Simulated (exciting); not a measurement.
# X-ray absorption near the F K edge of CaF₂ from the Bethe–Salpeter equation

Fluorite (CaF₂) (space group Fm3̄m, No. 225); a = 5.462 Å. The absorbing F atom has four Ca at 2.37 Å and six F at 2.73 Å as nearest neighbours. The all-electron program exciting solved the Bethe–Salpeter equation for the F K edge on PBE bands, with 20 empty bands on 3 × 3 × 3 k-points and a Lorentzian half width of 0.45 eV. The curves differ in how much of the interaction between the excited electron and the core hole they keep.

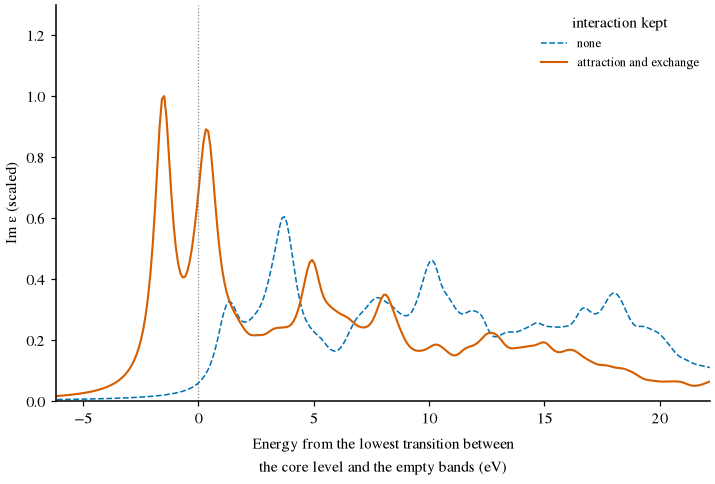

In the range drawn the curve without any interaction is highest at 3.7 eV, the one with the full interaction at −1.5 eV. Of the absorption drawn, the part below 3 eV rises from 13 to 44 %: the attraction between the electron and the hole moves weight down. The maximum at −1.5 eV lies under the onset: there the electron is bound to the core hole. On 27 k-points such energies aren't converged. With 27 k-points the small features at higher energy aren't all real.

Unless a measurement is named, the values are calculated.

Wall times in the study that this comes from, which may hold more runs than are used here (exciting, PBE, LAPW, CaF2, 3 atoms), all on 1 thread of Intel Xeon at 2.80GHz (Skylake/Cascade Lake), shared host:

| run | k-mesh | empty bands | runs | wall time |
| --- | --- | --- | --- | --- |
| SCF | 5×5×5 | – | 2 | 32 to 33 s each |
| core-level BSE | 3×3×3 | 20 | 1 | 9.6 min |
| independent-particle core spectrum, from stored matrix elements | 3×3×3 | 20 | 1 | 3 s |

Each time is that of one step. Some steps read the files of earlier runs, which need not all be listed here.
